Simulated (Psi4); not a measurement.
# COF2 (carbonyl fluoride): TPSSh/aug-cc-pVDZ

Aim: the vertical electron affinity of COF2 (carbonyl fluoride) at TPSSh/aug-cc-pVDZ, from 2 runs. 

The results are computed with Psi4 1.11.

2 further runs of the same task are left out: 2 that didn't finish.

**Measured values to compare with.**

NIST CCCBDB quotes, for the gas: dipole moment 0.95 D.

The runs below are set against these values where they give the same quantity.

## 1. The system as given

COF2 has 4 atoms, charge 0, and is taken as a singlet. SMILES: `O=C(F)F`. The shape is that of a PBE0-D4/def2-TZVP optimisation.

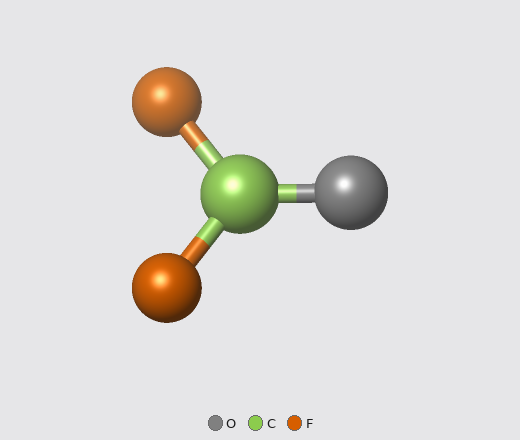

The structure, seen from a chosen angle (oxygen grey, carbon green, fluorine orange).

## 2. Energy and forces at TPSSh/aug-cc-pVDZ

cf2o.xyz reads:

```xyz
4
CF2O
O     -1.242660    -0.157400     0.153910
C     -0.091830    -0.011630     0.011370
F      0.845490    -0.826670     0.424670
F      0.488990     0.995700    -0.589960
```

job.py reads:

```python
import psi4

psi4.set_memory(2200000000)
psi4.set_num_threads(1)
psi4.core.set_output_file('run.log', False)

with open('cf2o.xyz') as f:
    atoms = ''.join(f.readlines()[2:])
molecule = psi4.geometry('0 1\n' + atoms + 'symmetry c1\nno_reorient\nno_com')

psi4.set_options({
    'basis': 'aug-cc-pVDZ',
    'puream': True,
    'e_convergence': 1e-09,
    'd_convergence': 1e-08,
    'scf_type': 'pk',
    'dft_radial_points': 99,
    'dft_spherical_points': 590,
})

e_tot, wfn = psi4.gradient('TPSSH', return_wfn=True)
psi4.oeprop(wfn, 'WIBERG_LOWDIN_INDICES', 'MULLIKEN_CHARGES', 'QUADRUPOLE')
print('gradient / Eh bohr^-1')
print(e_tot.np.round(6))
print(f'energy = {wfn.energy():.10f} Eh')
```

On the command line:

```sh
$ python job.py
```

run.log:

```text
gradient() will perform analytic gradient computation.

   => Loading Basis Set <=

    Name: AUG-CC-PVDZ
    Role: ORBITAL
    Keyword: BASIS

         ---------------------------------------------------------
                                   SCF
                              RKS Reference
                        1 Threads,   2098 MiB Core
         ---------------------------------------------------------

  ==> Geometry <==

    Molecular point group: c1
    Full point group: C1

    Geometry (in Angstrom), charge = 0, multiplicity = 1:

       Center              X                  Y                   Z               Mass
    ------------   -----------------  -----------------  -----------------  -----------------
         O           -1.242660000000    -0.157400000000     0.153910000000    15.994914619570
         C           -0.091830000000    -0.011630000000     0.011370000000    12.000000000000
         F            0.845490000000    -0.826670000000     0.424670000000    18.998403162730
         F            0.488990000000     0.995700000000    -0.589960000000    18.998403162730

  Running in c1 symmetry.

  Rotational constants: A =      0.39634  B =      0.39180  C =      0.19703 [cm^-1]
  Rotational constants: A =  11881.87358  B =  11745.78995  C =   5906.71994 [MHz]
  Nuclear repulsion =  120.136422940772263

  Charge       = 0
  Multiplicity = 1
  Electrons    = 32
  Nalpha       = 16
  Nbeta        = 16

  ==> Algorithm <==

  SCF Algorithm Type is PK.
  DIIS enabled.
  MOM disabled.
  Fractional occupation disabled.
  Guess Type is SAD.
  Energy threshold   = 1.00e-09
  Density threshold  = 1.00e-08
  Integral threshold = 1.00e-12

  ==> Primary Basis <==

  Basis Set: AUG-CC-PVDZ
    Blend: AUG-CC-PVDZ
    Number of shells: 36
    Number of basis functions: 92
    Number of Cartesian functions: 100
    Spherical Harmonics?: true
    Max angular momentum: 2

  ==> DFT Potential <==

   => LibXC <=

    Version 7.1.2

   => Composite Functional: TPSSH <=

    TPSSh Hyb-GGA Exchange-Correlation Functional

    Deriv               =              1
    GGA                 =           TRUE
    Meta                =           TRUE

    Exchange Hybrid     =           TRUE
    MP2 Hybrid          =          FALSE

   => Exchange Functionals <=

    0.9000   Tao, Perdew, Staroverov & Scuseria

   => Exact (HF) Exchange <=

    0.1000               HF

   => Correlation Functionals <=

    1.0000   Tao, Perdew, Staroverov & Scuseria

   => LibXC Density Thresholds  <==

    XC_HYB_MGGA_XC_TPSSH:  1.00E-15

   => Molecular Quadrature <=

    Radial Scheme          =       TREUTLER
    Pruning Scheme         =           NONE
    Nuclear Scheme         =       TREUTLER

    Blocking Scheme        =         OCTREE
    BS radius alpha        =              1
    Pruning alpha          =              1
    Radial Points          =             99
    Spherical Points       =            590
    Total Points           =         228513
    Total Blocks           =           1722
    Max Points             =            256
    Max Functions          =             92
    Weights Tolerance      =       1.00E-15

  ==> Integral Setup <==

  Using in-core PK algorithm.
   Calculation information:
      Number of atoms:                   4
      Number of AO shells:              36
      Number of primitives:            100
      Number of atomic orbitals:       100
      Number of basis functions:        92

      Integral cutoff                 1.00e-12
      Number of threads:                 1

  Performing in-core PK
  Using 18305562 doubles for integral storage.
  We computed 221880 shell quartets total.
  Whereas there are 222111 unique shell quartets.

  ==> DiskJK: Disk-Based J/K Matrices <==

    J tasked:                  Yes
    K tasked:                  Yes
    wK tasked:                  No
    Memory [MiB]:              546
    Schwarz Cutoff:          1E-12

  Cached 50.0% of DFT collocation blocks in 0.720 [GiB].

  Minimum eigenvalue in the overlap matrix is 1.5647840728E-03.
  Reciprocal condition number of the overlap matrix is 2.4580395277E-04.
    Using symmetric orthogonalization.

  ==> Pre-Iterations <==

  SCF Guess: Superposition of Atomic Densities via on-the-fly atomic UHF (no occupation information).

   -------------------------
    Irrep   Nso     Nmo
   -------------------------
     A         92      92
   -------------------------
    Total      92      92
   -------------------------

  ==> Iterations <==

                        Total Energy        Delta E     RMS |[F,P]|

   @RKS iter SAD:  -312.80697317038891   -3.12807e+02   0.00000e+00
   @RKS iter   1:  -312.89111300249516   -8.41398e-02   7.39501e-03 ADIIS/DIIS
   @RKS iter   2:  -312.30046894104720    5.90644e-01   1.48820e-02 ADIIS/DIIS
   @RKS iter   3:  -313.03907295224167   -7.38604e-01   2.36243e-03 ADIIS/DIIS
   @RKS iter   4:  -313.05443868958855   -1.53657e-02   8.06721e-04 ADIIS/DIIS
   @RKS iter   5:  -313.05595788541240   -1.51920e-03   2.55940e-04 ADIIS/DIIS
   @RKS iter   6:  -313.05617182980535   -2.13944e-04   2.60130e-05 DIIS
   @RKS iter   7:  -313.05617418472690   -2.35492e-06   2.78736e-06 DIIS
   @RKS iter   8:  -313.05617420945987   -2.47330e-08   2.62370e-07 DIIS
   @RKS iter   9:  -313.05617420966496   -2.05091e-10   2.28906e-08 DIIS
   @RKS iter  10:  -313.05617420966661   -1.64846e-12   1.19348e-08 DIIS
   @RKS iter  11:  -313.05617420966649    1.13687e-13   7.48956e-09 DIIS
  Energy and wave function converged.

  ==> Post-Iterations <==

   Electrons on quadrature grid:
      Ntotal   =   31.9999999159 ; deviation = -8.409e-08

    Orbital Energies [Eh]
    ---------------------

    Doubly Occupied:

       1A    -24.705456     2A    -24.705454     3A    -19.126196
       4A    -10.386684     5A     -1.327191     6A     -1.256307
       7A     -1.101578     8A     -0.682736     9A     -0.612434
      10A     -0.564230    11A     -0.533213    12A     -0.464740
      13A     -0.459772    14A     -0.443576    15A     -0.390794
      16A     -0.343720

    Virtual:

      17A     -0.040772    18A     -0.009640    19A      0.045967
      20A      0.047303    21A      0.049508    22A      0.117919
      23A      0.140170    24A      0.153899    25A      0.164163
      26A      0.174001    27A      0.182552    28A      0.237901
      29A      0.240911    30A      0.246622    31A      0.251484
      32A      0.266026    33A      0.267964    34A      0.305438
      35A      0.341622    36A      0.416076    37A      0.418125
      38A      0.460428    39A      0.489766    40A      0.588706
      41A      0.592163    42A      0.621272    43A      0.720519
      44A      0.791426    45A      0.815698    46A      0.940501
      47A      0.954741    48A      0.957054    49A      0.993182
      50A      1.121013    51A      1.130512    52A      1.136662
      53A      1.155847    54A      1.225424    55A      1.241770
      56A      1.246514    57A      1.307071    58A      1.318356
      59A      1.375728    60A      1.387468    61A      1.410136
      62A      1.422708    63A      1.516549    64A      1.562011
      65A      1.564058    66A      1.704056    67A      1.724108
      68A      1.956240    69A      1.959145    70A      1.981805
      71A      2.048619    72A      2.198398    73A      2.214000
      74A      2.363775    75A      2.862568    76A      3.034196
      77A      3.255274    78A      3.265953    79A      3.324028
      80A      3.324745    81A      3.482746    82A      3.721030
      83A      4.421350    84A      4.422455    85A      4.450085
      86A      4.460060    87A      4.467805    88A      4.507793
      89A      4.509260    90A      4.543301    91A      4.660522
      92A      4.715716

    Final Occupation by Irrep:
              A
    DOCC [    16 ]
    NA   [    16 ]
    NB   [    16 ]

  @RKS Final Energy:  -313.05617420966649

   => Energetics <=

    Nuclear Repulsion Energy =            120.1364229407722632
    One-Electron Energy =                -670.5888350534135043
    Two-Electron Energy =                 268.9637179490277958
    DFT Exchange-Correlation Energy =     -31.5674800460530633
    Empirical Dispersion Energy =           0.0000000000000000
    VV10 Nonlocal Energy =                  0.0000000000000000
    Total Energy =                       -313.0561742096664943

Computation Completed

Properties will be evaluated at   0.000000,   0.000000,   0.000000 [a0]

Properties computed using the SCF density matrix

 Multipole Moments:

 ------------------------------------------------------------------------------------
     Multipole            Electronic (a.u.)      Nuclear  (a.u.)        Total (a.u.)
 ------------------------------------------------------------------------------------

 L = 1.  Multiply by 2.5417464519 to convert [e a0] to [Debye]
 Dipole X            :         -2.4505377            2.8687176            0.4181799
 Dipole Y            :         -0.3103989            0.3633754            0.0529766
 Dipole Z            :          0.3036766           -0.3554764           -0.0517998
 Magnitude           :                                                    0.4246931

 ------------------------------------------------------------------------------------

	total time  =         32 seconds =       0.53 minutes

         ------------------------------------------------------------
                                   SCF GRAD
         ------------------------------------------------------------

  ==> Geometry <==

    Molecular point group: c1
    Full point group: C1

    Geometry (in Angstrom), charge = 0, multiplicity = 1:

       Center              X                  Y                   Z               Mass
    ------------   -----------------  -----------------  -----------------  -----------------
         O           -1.242660000000    -0.157400000000     0.153910000000    15.994914619570
         C           -0.091830000000    -0.011630000000     0.011370000000    12.000000000000
         F            0.845490000000    -0.826670000000     0.424670000000    18.998403162730
         F            0.488990000000     0.995700000000    -0.589960000000    18.998403162730

  Nuclear repulsion =  120.136422940772263

  ==> Basis Set <==

  Basis Set: AUG-CC-PVDZ
    Blend: AUG-CC-PVDZ
    Number of shells: 36
    Number of basis functions: 92
    Number of Cartesian functions: 100
    Spherical Harmonics?: true
    Max angular momentum: 2

  ==> DirectJKGrad: Integral-Direct SCF Gradients <==

    Gradient:                    1
    J tasked:                  Yes
    K tasked:                  Yes
    wK tasked:                  No
    Integrals threads:           1
    Schwarz Cutoff:          1E-12

  ==> DFT Potential <==

   => LibXC <=

    Version 7.1.2

   => Composite Functional: TPSSH <=

    TPSSh Hyb-GGA Exchange-Correlation Functional

    Deriv               =              1
    GGA                 =           TRUE
    Meta                =           TRUE

    Exchange Hybrid     =           TRUE
    MP2 Hybrid          =          FALSE

   => Exchange Functionals <=

    0.9000   Tao, Perdew, Staroverov & Scuseria

   => Exact (HF) Exchange <=

    0.1000               HF

   => Correlation Functionals <=

    1.0000   Tao, Perdew, Staroverov & Scuseria

   => LibXC Density Thresholds  <==

    XC_HYB_MGGA_XC_TPSSH:  1.00E-15

   => Molecular Quadrature <=

    Radial Scheme          =       TREUTLER
    Pruning Scheme         =           NONE
    Nuclear Scheme         =       TREUTLER

    Blocking Scheme        =         OCTREE
    BS radius alpha        =              1
    Pruning alpha          =              1
    Radial Points          =             99
    Spherical Points       =            590
    Total Points           =         228513
    Total Blocks           =           1722
    Max Points             =            256
    Max Functions          =             92
    Weights Tolerance      =       1.00E-15

  -Total Gradient:
     Atom            X                  Y                   Z
    ------   -----------------  -----------------  -----------------
       1        0.028964705492     0.003668767279    -0.003587421797
       2       -0.004073042375    -0.000513564238     0.000502989180
       3       -0.015252407629     0.012766684150    -0.006444140026
       4       -0.009642124664    -0.015922266327     0.009528937427

	total time  =         10 seconds =       0.17 minutes

Properties will be evaluated at   0.000000,   0.000000,   0.000000 [a0]
OEProp: No title given, name of density matrix used for the following properties is 'SCF density'

 Multipole Moments:

 ------------------------------------------------------------------------------------
     Multipole            Electronic (a.u.)      Nuclear  (a.u.)        Total (a.u.)
 ------------------------------------------------------------------------------------

 L = 1.  Multiply by 2.5417464519 to convert [e a0] to [Debye]
 Dipole X            :         -2.4505377            2.8687176            0.4181799
 Dipole Y            :         -0.3103989            0.3633754            0.0529766
 Dipole Z            :          0.3036766           -0.3554764           -0.0517998
 Magnitude           :                                                    0.4246931

 L = 2.  Multiply by 1.3450342976 to convert [e a0^2] to [Debye ang]
 Quadrupole XX       :        -92.0269486           74.9563242          -17.0706244
 Quadrupole XY       :          1.0639621           -1.2045898           -0.1406277
 Quadrupole XZ       :          3.4565633           -3.2182428            0.2383205
 Quadrupole YY       :        -69.8334537           54.5381078          -15.2953459
 Quadrupole YZ       :         31.5858701          -30.8574389            0.7284312
 Quadrupole ZZ       :        -32.1107864           17.6619819          -14.4488045
 Traceless XX        :        -27.3698857           25.9041862           -1.4656995
 Traceless YY        :         -5.1763908            5.4859699            0.3095790
 Traceless ZZ        :         32.5462765          -31.3901560            1.1561204

 ------------------------------------------------------------------------------------
  Mulliken Charges: (a.u.)
   Center  Symbol    Alpha    Beta     Spin     Total
       1     O     4.16053  4.16053  0.00000 -0.32107
       2     C     2.52311  2.52311  0.00000  0.95379
       3     F     4.65818  4.65818  0.00000 -0.31636
       4     F     4.65818  4.65818  0.00000 -0.31636

   Total alpha = 16.00000, Total beta = 16.00000, Total charge =  0.00000

  Wiberg Bond Indices using Orthogonal Lowdin Orbitals:

  Irrep: 1 Size: 4 x 4

                 1                   2                   3                   4

    1     0.00000000000000     2.90708953413640     0.32835972710601     0.32836101110865
    2     2.90708953413640     0.00000000000000     1.88797327734186     1.88798412667490
    3     0.32835972710601     1.88797327734186     0.00000000000000     0.25342395088837
    4     0.32836101110865     1.88798412667490     0.25342395088837     0.00000000000000

  Atomic Valences:

 #  #
 Irrep: 1
      1:    3.563810272351054
      2:    6.683046938153160
      3:    2.469756955336236
      4:    2.469769088671914
```

Standard output:

```text
gradient / Eh bohr^-1
[[ 0.028965  0.003669 -0.003587]
 [-0.004073 -0.000514  0.000503]
 [-0.015252  0.012767 -0.006444]
 [-0.009642 -0.015922  0.009529]]
energy = -313.0561742097 Eh
```

It took 43 s on 1 thread of Intel Xeon Platinum 8259CL at 2.50GHz (Skylake/Cascade Lake), shared host; peak memory 1.1 GiB.

[end of part 1 of 2]
